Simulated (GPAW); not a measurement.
The Li K edge of atom 4 in LiTiO2 (R3m), with 3 O at 2.13 Å and 3 O at 2.28 Å (distorted trigonal prismatic, site symmetry 3m), was computed in 2 ways: excited-electron core hole (neutral cell) and no core hole. Program and functional: GPAW, LDA, Gaussian full width 0.9 eV up to 4 eV, rising linearly to 3.5 eV at 25 eV; cells of 4 and 28 atoms (the run without a hole in the smaller).

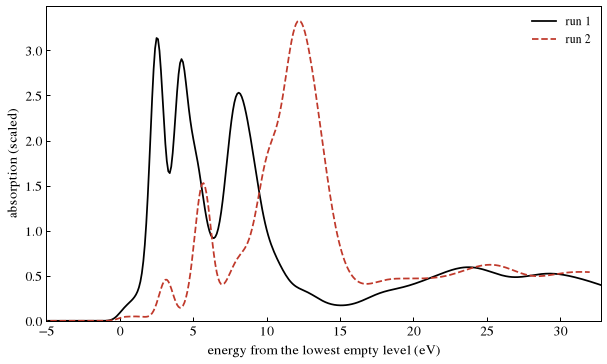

Each run is counted from its own lowest empty level or Fermi level and scaled to a mean of 1 over its first 20 eV.

Question: Which run is which?

Run 1: excited-electron core hole (neutral cell) (area from −2 to 6 eV 9.7, main maxima 2.5 eV (3.14), 4.2 eV (2.90), 8.1 eV (2.53) and 23.7 eV (0.59)). Run 2: no core hole (area from −2 to 6 eV 2.3, main maxima 3.2 eV (0.46), 5.7 eV (1.53) and 12.2 eV (3.33)). With each curve scaled to its own mean, the area from −2 to 6 eV with the hole is 9.7 against 2.3, and the centre of weight from −1 to 20 eV moves by -4.3 eV: the hole pulls the absorber's empty states down.

Run times and hardware (GPAW, LDA, LiTiO2, cutoff 500 eV), all on 4 MPI ranks of Arm Neoverse N1, shared host:

| run | atoms | k-mesh | spectrum's k-mesh | empty bands | core hole | wall time |
| --- | --- | --- | --- | --- | --- | --- |
| SCF | 4 | 10×10×10 | – | – | – | 2.6 min |
| core-level spectrum | 4 | 13×13×13 | 10×10×10 | 31 | – | 12 min |
| core-level spectrum | 28 | 3×3×3 | 4×4×4 | 198 | XCH | 23 min |

[Hosts, paths, dates, database ids (printed as entryN), source tags and the programs' standing remarks are cut or masked in the printed files.]

[Lists of maxima count a maximum above −3 eV only where it reaches 4 % of the highest in the window and stands out from its surroundings by 2 % of it (1.5 % where it reaches 55 %); shoulders and weaker maxima are passed over, and of the rest the first, up to two pre-edge ones and the few strongest are named.]
